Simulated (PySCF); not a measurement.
# ZrCl4: electronic structure in real space, part 3 of 3

Aim: take ZrCl4 and analyse its density (charges, bond critical points, surface potential), see where an electron leaves and enters and measure its response to a uniform field.

PySCF 2.14.0; Gaussian basis, gas phase. The steps go on from the part before.

## 5. Response to an electric field (B3LYP/def2-svpd)

Contents of input.py:

```python
import numpy as np
from pyscf import gto, scf, dft
from pyscf.scf import atom_ks, atom_hf
from scipy.linalg import block_diag

def solve(mol, dm0=None, hcore=None):
    mf = (dft.UKS if mol.spin else dft.RKS)(mol, xc='b3lyp')
    mf.grids.level = 3
    mf = mf.density_fit(auxbasis='def2-universal-jkfit')
    mf.conv_tol, mf.max_cycle = 1e-8, 80
    if hcore is not None:
        mf.get_hcore = lambda *args: hcore
    mf.kernel(dm0)
    if not mf.converged:
        mf = mf.newton().run(mf.mo_coeff, mf.mo_occ, max_cycle=30)
    assert mf.converged, 'SCF not converged'
    return mf

mol = gto.M(atom='''
Cl    -1.27325     1.29961    -1.32538
Zr    -0.00076     0.00012    -0.00036
Cl     1.27407     1.29930     1.32618
Cl     1.32746    -1.29937    -1.27249
Cl    -1.32649    -1.29981     1.27254
''', basis='def2-svpd', ecp={'Zr': 'def2-svpd'}, charge=0, spin=0, verbose=4)
field = np.array([0.004, 0.0, 0.0])  # atomic units
mol.set_common_orig(mol.atom_charges() @ mol.atom_coords() / mol.atom_charges().sum())
mf = solve(mol)
out = dict(dm0=mf.make_rdm1(), d0=mf.dip_moment(unit='AU'), e0=mf.e_tot)
for name, sign in (('p', 1), ('m', -1)):
    h = mf.get_hcore() + sign * np.einsum('x,xij->ij', field, mol.intor('int1e_r'))
    mi = solve(mol, mf.make_rdm1(), h)
    out.update({'dm' + name: mi.make_rdm1(), 'd' + name: mi.dip_moment(unit='AU'), 'e' + name: mi.e_tot})
# spherically averaged free atoms, for the promolecule
atom_ks.AtomSphAverageRKS.init_guess_by_vsap = lambda self, mol=None: self.init_guess_by_minao(mol)  # core potentials
atm = atom_ks.get_atm_nrks(mol, xc='b3lyp')
pro = block_diag(*[(atm[a[0]][2] * atm[a[0]][3]) @ atm[a[0]][2].T for a in mol._atom])
np.savez('result.npz', pro=pro, **out)
```

Launch:

```bash
> OMP_NUM_THREADS=1 python input.py
```

The program printed:

```text
[ENV] PYSCF_TMPDIR <dir>
[ENV] PYSCF_MAX_MEMORY 2200
[INPUT] verbose = 4
[INPUT] num. atoms = 5
[INPUT] num. electrons = 80
[INPUT] charge = 0
[INPUT] spin (= nelec alpha-beta = 2S) = 0
[INPUT] symmetry False subgroup None
[INPUT] Mole.unit = angstrom
[INPUT] Symbol           X                Y                Z      unit          X                Y                Z       unit  Magmom
[INPUT]  1 Cl    -1.273250000000   1.299610000000  -1.325380000000 AA   -2.406093788102   2.455906968746  -2.504605210976 Bohr   0.0
[INPUT]  2 Zr    -0.000760000000   0.000120000000  -0.000360000000 AA   -0.001436191855   0.000226767135  -0.000680301405 Bohr   0.0
[INPUT]  3 Cl     1.274070000000   1.299300000000   1.326180000000 AA    2.407643363525   2.455321153647   2.506116991876 Bohr   0.0
[INPUT]  4 Cl     1.327460000000  -1.299370000000  -1.272490000000 AA    2.508535841315  -2.455453434476  -2.404657596248 Bohr   0.0
[INPUT]  5 Cl    -1.326490000000  -1.299810000000   1.272540000000 AA   -2.506702806974  -2.456284913971   2.404752082554 Bohr   0.0

nuclear repulsion = 441.378160093316
number of shells = 56
number of NR pGTOs = 240
number of NR cGTOs = 142
basis = def2-svpd
ecp = {'Zr': 'def2-svpd'}

******** <class 'pyscf.df.df_jk.DFRKS'> ********
method = DFRKS
initial guess = minao
damping factor = 0
level_shift factor = 0
DIIS = <class 'pyscf.scf.diis.CDIIS'>
diis_start_cycle = 1
diis_space = 8
diis_damp = 0
SCF conv_tol = 1e-08
SCF conv_tol_grad = None
SCF max_cycles = 80
direct_scf = False
XC library pyscf.dft.libxc version 7.0.0
    S. Lehtola, C. Steigemann, M. J.T. Oliveira, and M. A.L. Marques.,  SoftwareX 7, 1–5 (2018)
XC functionals = b3lyp
    P. J. Stephens, F. J. Devlin, C. F. Chabalowski, and M. J. Frisch.,  J. Phys. Chem. 98, 11623 (1994)
radial grids:
    Treutler-Ahlrichs [JCP 102, 346 (1995); DOI:10.1063/1.469408] (M4) radial grids

becke partition: Becke, JCP 88, 2547 (1988); DOI:10.1063/1.454033
pruning grids: <function nwchem_prune at 0x757d0a867600>
grids dens level: 3
symmetrized grids: False
atomic radii adjust function: <function treutler_atomic_radii_adjust at 0x757d0a867ba0>
small_rho_cutoff = 0
Set gradient conv threshold to 0.0001
Initial guess from minao.
tot grids = 97912
******** <class 'pyscf.df.df.DF'> ********
auxbasis = def2-universal-jkfit
init E= -1881.88398399368
  HOMO = -0.540626378296019  LUMO = -0.416169987150881  gap/eV = 3.38663
cycle= 1 E= -1886.81540854686  delta_E= -4.93  |g|= 1.84  |ddm|= 4.94
  HOMO = -0.247744307877471  LUMO = 0.0107700456927833  gap/eV = 7.03453
cycle= 2 E= -1885.9519699093  delta_E= 0.863  |g|=  2.3  |ddm|= 4.69
  HOMO = -0.344518871118875  LUMO = -0.0826167833675452  gap/eV = 7.12672
cycle= 3 E= -1887.67278670954  delta_E= -1.72  |g|= 0.194  |ddm|= 2.85
  HOMO = -0.350741806991112  LUMO = -0.102370634743737  gap/eV = 6.75852
cycle= 4 E= -1887.68179480762  delta_E= -0.00901  |g|= 0.061  |ddm|= 0.46
  HOMO = -0.351009041520415  LUMO = -0.0948548269263595  gap/eV = 6.97031
cycle= 5 E= -1887.68276697467  delta_E= -0.000972  |g|= 0.0105  |ddm|= 0.108
  HOMO = -0.349868147998859  LUMO = -0.0943493752979013  gap/eV = 6.95302
cycle= 6 E= -1887.68279333579  delta_E= -2.64e-05  |g|= 0.00223  |ddm|= 0.0132
  HOMO = -0.350004004203703  LUMO = -0.0946039150715285  gap/eV = 6.94979
cycle= 7 E= -1887.68279477372  delta_E= -1.44e-06  |g|= 0.000281  |ddm|= 0.00291
  HOMO = -0.35001578353406  LUMO = -0.0946339544996887  gap/eV = 6.94929
cycle= 8 E= -1887.68279479722  delta_E= -2.35e-08  |g|= 6.26e-05  |ddm|= 0.000432
  HOMO = -0.350011980748528  LUMO = -0.0946316889710155  gap/eV = 6.94925
cycle= 9 E= -1887.68279479825  delta_E= -1.03e-09  |g|= 2.27e-05  |ddm|= 7.97e-05
  HOMO = -0.35001260226822  LUMO = -0.0946240209435261  gap/eV = 6.94948
Extra cycle  E= -1887.68279479766  delta_E= 5.94e-10  |g|= 5.05e-05  |ddm|= 8.14e-05
converged SCF energy = -1887.68279479766
Dipole moment(X, Y, Z, A.U.): -0.00513,  0.00093, -0.00243

******** <class 'pyscf.df.df_jk.DFRKS'> ********
method = DFRKS
initial guess = minao
damping factor = 0
level_shift factor = 0
DIIS = <class 'pyscf.scf.diis.CDIIS'>
diis_start_cycle = 1
diis_space = 8
diis_damp = 0
SCF conv_tol = 1e-08
SCF conv_tol_grad = None
SCF max_cycles = 80
direct_scf = False
XC library pyscf.dft.libxc version 7.0.0
    S. Lehtola, C. Steigemann, M. J.T. Oliveira, and M. A.L. Marques.,  SoftwareX 7, 1–5 (2018)
XC functionals = b3lyp
    P. J. Stephens, F. J. Devlin, C. F. Chabalowski, and M. J. Frisch.,  J. Phys. Chem. 98, 11623 (1994)
radial grids:
    Treutler-Ahlrichs [JCP 102, 346 (1995); DOI:10.1063/1.469408] (M4) radial grids

becke partition: Becke, JCP 88, 2547 (1988); DOI:10.1063/1.454033
pruning grids: <function nwchem_prune at 0x757d0a867600>
grids dens level: 3
symmetrized grids: False
atomic radii adjust function: <function treutler_atomic_radii_adjust at 0x757d0a867ba0>
small_rho_cutoff = 0
Overwritten attributes  get_hcore  of <class 'pyscf.df.df_jk.DFRKS'>
Set gradient conv threshold to 0.0001
tot grids = 97912
******** <class 'pyscf.df.df.DF'> ********
auxbasis = def2-universal-jkfit
init E= -1887.68277426028
  HOMO = -0.343320525393997  LUMO = -0.0949147664275784  gap/eV = 6.75946
cycle= 1 E= -1887.68295435511  delta_E= -0.00018  |g|= 0.0405  |ddm|= 0.103
  HOMO = -0.34974668024788  LUMO = -0.0942671978558744  gap/eV = 6.95195
cycle= 2 E= -1887.68253905467  delta_E= 0.000415  |g|= 0.0558  |ddm|= 0.12
  HOMO = -0.346994931084051  LUMO = -0.095032884789486  gap/eV = 6.85624
cycle= 3 E= -1887.68351564744  delta_E= -0.000977  |g|= 0.00491  |ddm|= 0.0707
  HOMO = -0.347102509356074  LUMO = -0.0945419851675752  gap/eV = 6.87252
cycle= 4 E= -1887.68352091804  delta_E= -5.27e-06  |g|= 0.00226  |ddm|= 0.00732
  HOMO = -0.347101488742911  LUMO = -0.094773074889225  gap/eV = 6.86621
cycle= 5 E= -1887.68352239974  delta_E= -1.48e-06  |g|= 0.000388  |ddm|= 0.00266
  HOMO = -0.347067822115483  LUMO = -0.0947508683151616  gap/eV = 6.86589
cycle= 6 E= -1887.68352244818  delta_E= -4.84e-08  |g|= 7.3e-05  |ddm|= 0.000582
  HOMO = -0.347068224621238  LUMO = -0.0947516429293362  gap/eV = 6.86588
cycle= 7 E= -1887.68352244967  delta_E= -1.49e-09  |g|= 1.24e-05  |ddm|= 8.92e-05
  HOMO = -0.347068870150815  LUMO = -0.0947517010386466  gap/eV = 6.86590
Extra cycle  E= -1887.68352244968  delta_E= -1.14e-11  |g|= 1.12e-05  |ddm|= 2.61e-05
converged SCF energy = -1887.68352244968
Dipole moment(X, Y, Z, A.U.):  0.36896,  0.00088, -0.00241

******** <class 'pyscf.df.df_jk.DFRKS'> ********
method = DFRKS
initial guess = minao
damping factor = 0
level_shift factor = 0
DIIS = <class 'pyscf.scf.diis.CDIIS'>
diis_start_cycle = 1
diis_space = 8
diis_damp = 0
SCF conv_tol = 1e-08
SCF conv_tol_grad = None
SCF max_cycles = 80
direct_scf = False
XC library pyscf.dft.libxc version 7.0.0
    S. Lehtola, C. Steigemann, M. J.T. Oliveira, and M. A.L. Marques.,  SoftwareX 7, 1–5 (2018)
XC functionals = b3lyp
    P. J. Stephens, F. J. Devlin, C. F. Chabalowski, and M. J. Frisch.,  J. Phys. Chem. 98, 11623 (1994)
radial grids:
    Treutler-Ahlrichs [JCP 102, 346 (1995); DOI:10.1063/1.469408] (M4) radial grids

becke partition: Becke, JCP 88, 2547 (1988); DOI:10.1063/1.454033
pruning grids: <function nwchem_prune at 0x757d0a867600>
grids dens level: 3
symmetrized grids: False
atomic radii adjust function: <function treutler_atomic_radii_adjust at 0x757d0a867ba0>
small_rho_cutoff = 0
Set gradient conv threshold to 0.0001
tot grids = 97912
******** <class 'pyscf.df.df.DF'> ********
auxbasis = def2-universal-jkfit
init E= -1887.68281533504
  HOMO = -0.343554192776621  LUMO = -0.0949164602459803  gap/eV = 6.76578
cycle= 1 E= -1887.68299607425  delta_E= -0.000181  |g|= 0.0405  |ddm|= 0.103
  HOMO = -0.34959265114282  LUMO = -0.0942890389120348  gap/eV = 6.94717
cycle= 2 E= -1887.68258257225  delta_E= 0.000414  |g|= 0.0558  |ddm|= 0.12
  HOMO = -0.347196283680283  LUMO = -0.0950315314030984  gap/eV = 6.86175
cycle= 3 E= -1887.68355658401  delta_E= -0.000974  |g|= 0.00485  |ddm|= 0.0706
  HOMO = -0.347304506589204  LUMO = -0.0945565759862473  gap/eV = 6.87762
cycle= 4 E= -1887.68356174496  delta_E= -5.16e-06  |g|= 0.0022  |ddm|= 0.0072
  HOMO = -0.347302061503972  LUMO = -0.0947826033700376  gap/eV = 6.87140
cycle= 5 E= -1887.68356314318  delta_E= -1.4e-06  |g|= 0.000392  |ddm|= 0.0026
  HOMO = -0.34726903915065  LUMO = -0.0947594027531388  gap/eV = 6.87114
cycle= 6 E= -1887.68356319257  delta_E= -4.94e-08  |g|= 7.31e-05  |ddm|= 0.000585
  HOMO = -0.347269433690037  LUMO = -0.0947602313790857  gap/eV = 6.87113
cycle= 7 E= -1887.68356319406  delta_E= -1.49e-09  |g|= 1.24e-05  |ddm|= 8.92e-05
  HOMO = -0.34727006709944  LUMO = -0.0947602898026463  gap/eV = 6.87114
Extra cycle  E= -1887.68356319407  delta_E= -1.09e-11  |g|= 1.12e-05  |ddm|= 2.61e-05
converged SCF energy = -1887.68356319407
Dipole moment(X, Y, Z, A.U.): -0.37914,  0.00088, -0.00241
Spherically averaged atomic KS for {'Cl', 'Zr'}

******** <class 'pyscf.scf.atom_ks.AtomSphAverageRKS'> ********
method = AtomSphAverageRKS
initial guess = vsap
damping factor = 0
level_shift factor = 0
diis_start_cycle = 1
diis_space = 12
SCF conv_tol = 1e-09
SCF conv_tol_grad = None
SCF max_cycles = 50
direct_scf = True
direct_scf_tol = 1e-13
XC library pyscf.dft.libxc version 7.0.0
    S. Lehtola, C. Steigemann, M. J.T. Oliveira, and M. A.L. Marques.,  SoftwareX 7, 1–5 (2018)
XC functionals = b3lyp
    P. J. Stephens, F. J. Devlin, C. F. Chabalowski, and M. J. Frisch.,  J. Phys. Chem. 98, 11623 (1994)
radial grids:
    Treutler-Ahlrichs [JCP 102, 346 (1995); DOI:10.1063/1.469408] (M4) radial grids

becke partition: Becke, JCP 88, 2547 (1988); DOI:10.1063/1.454033
pruning grids: <function nwchem_prune at 0x757d0a867600>
grids dens level: 3
symmetrized grids: False
atomic radii adjust function: <function treutler_atomic_radii_adjust at 0x757d0a867ba0>
User specified grid scheme (100, 434)
small_rho_cutoff = 0
Set gradient conv threshold to 3.16228e-05
tot grids = 23744
init E= -18.5594741942627
cycle= 1 E= -18.5920822689196  delta_E= -0.0326  |g|=    0  |ddm|= 0.126
cycle= 2 E= -18.5921007162441  delta_E= -1.84e-05  |g|=    0  |ddm|= 0.00857
cycle= 3 E= -18.5921010745188  delta_E= -3.58e-07  |g|=    0  |ddm|= 0.00307
cycle= 4 E= -18.5921013301693  delta_E= -2.56e-07  |g|=    0  |ddm|= 0.0017
cycle= 5 E= -18.5921013435174  delta_E= -1.33e-08  |g|=    0  |ddm|= 0.000711
cycle= 6 E= -18.592101357657  delta_E= -1.41e-08  |g|=    0  |ddm|= 0.000354
cycle= 7 E= -18.59210135811  delta_E= -4.53e-10  |g|=    0  |ddm|= 3.43e-05
Extra cycle  E= -18.5921013581501  delta_E= -4.01e-11  |g|=    0  |ddm|= 3.86e-05
Atomic HF for atom  Cl  converged. SCF energy = -18.5921013581501

******** <class 'pyscf.scf.atom_ks.AtomSphAverageRKS'> ********
method = AtomSphAverageRKS
initial guess = vsap
damping factor = 0
level_shift factor = 0
diis_start_cycle = 1
diis_space = 12
SCF conv_tol = 1e-09
SCF conv_tol_grad = None
SCF max_cycles = 50
direct_scf = True
direct_scf_tol = 1e-13
XC library pyscf.dft.libxc version 7.0.0
    S. Lehtola, C. Steigemann, M. J.T. Oliveira, and M. A.L. Marques.,  SoftwareX 7, 1–5 (2018)
XC functionals = b3lyp
    P. J. Stephens, F. J. Devlin, C. F. Chabalowski, and M. J. Frisch.,  J. Phys. Chem. 98, 11623 (1994)
radial grids:
    Treutler-Ahlrichs [JCP 102, 346 (1995); DOI:10.1063/1.469408] (M4) radial grids

becke partition: Becke, JCP 88, 2547 (1988); DOI:10.1063/1.454033
pruning grids: <function nwchem_prune at 0x757d0a867600>
grids dens level: 3
symmetrized grids: False
atomic radii adjust function: <function treutler_atomic_radii_adjust at 0x757d0a867ba0>
User specified grid scheme (100, 434)
small_rho_cutoff = 0
Set gradient conv threshold to 3.16228e-05
tot grids = 23792
init E= 400.534370393933
cycle= 1 E= 394.66370553453  delta_E= -5.87  |g|=    0  |ddm|=  2.9
cycle= 2 E= 394.638383740694  delta_E= -0.0253  |g|=    0  |ddm|= 3.04
cycle= 3 E= 394.566025260409  delta_E= -0.0724  |g|=    0  |ddm|= 1.19
cycle= 4 E= 394.565605394993  delta_E= -0.00042  |g|=    0  |ddm|= 0.331
cycle= 5 E= 394.564867873002  delta_E= -0.000738  |g|=    0  |ddm|= 0.136
cycle= 6 E= 394.564862821982  delta_E= -5.05e-06  |g|=    0  |ddm|= 0.0323
cycle= 7 E= 394.564854047328  delta_E= -8.77e-06  |g|=    0  |ddm|= 0.015
cycle= 8 E= 394.564853994979  delta_E= -5.23e-08  |g|=    0  |ddm|= 0.00318
cycle= 9 E= 394.56485390401  delta_E= -9.1e-08  |g|=    0  |ddm|= 0.00153
cycle= 10 E= 394.56485390348  delta_E= -5.31e-10  |g|=    0  |ddm|= 0.000314
Extra cycle  E= 394.564853903141  delta_E= -3.39e-10  |g|=    0  |ddm|= 0.000248
Atomic HF for atom  Zr  converged. SCF energy = 394.564853903141
```

It took 15 s on 1 thread of AMD EPYC 9R45 (Zen 5), shared host; peak memory 0.69 GiB.

## 6. Analysis of result.npz

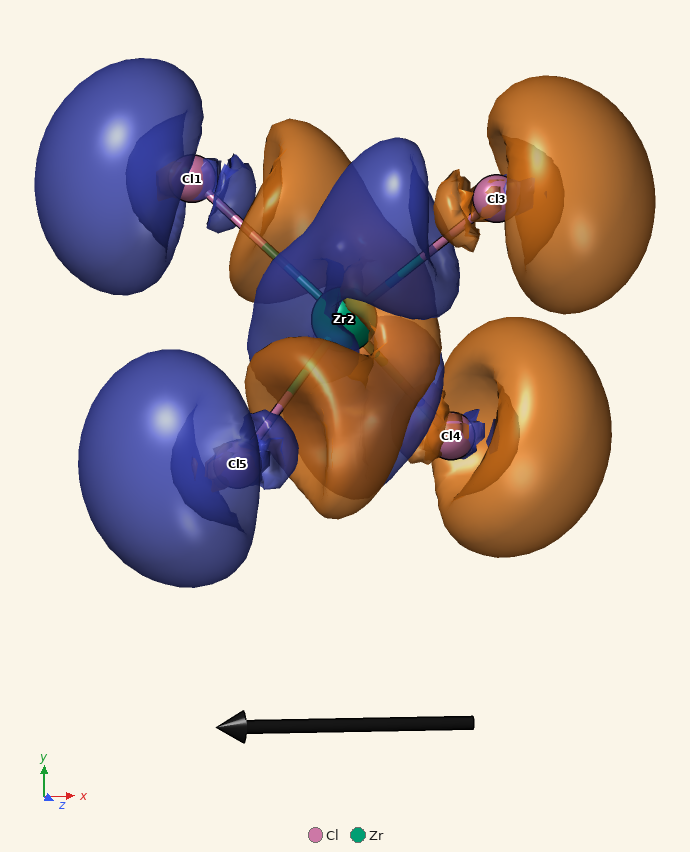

Change of the electron density in a uniform field of 0.21 V/Å along −x (arrow), surfaces at ±0.0015 e/Å³ (orange: gain, blue: loss).

*How large is the response?*

The induced dipole is 0.95 D (along the field); α along this axis, from the fields in both directions, is 94 bohr³ (13.9 Å³).

## 7. Results

This closing draws on all 3 parts.

```
                                        quantity            value
                 dipole moment (B3LYP/def2-svpd)           0.01 D
                    HOMO, LUMO (B3LYP/def2-svpd)  -9.52, -2.58 eV
polarisability along the field (B3LYP/def2-svpd)       93.5 bohr³
```

**Reading.** At B3LYP/def2-svpd: The highest Hirshfeld charge is on Zr2 (+0.56 e), the lowest on Cl1, Cl3, Cl4 and Cl5 (−0.14 e). The geometry was not optimised at these levels.
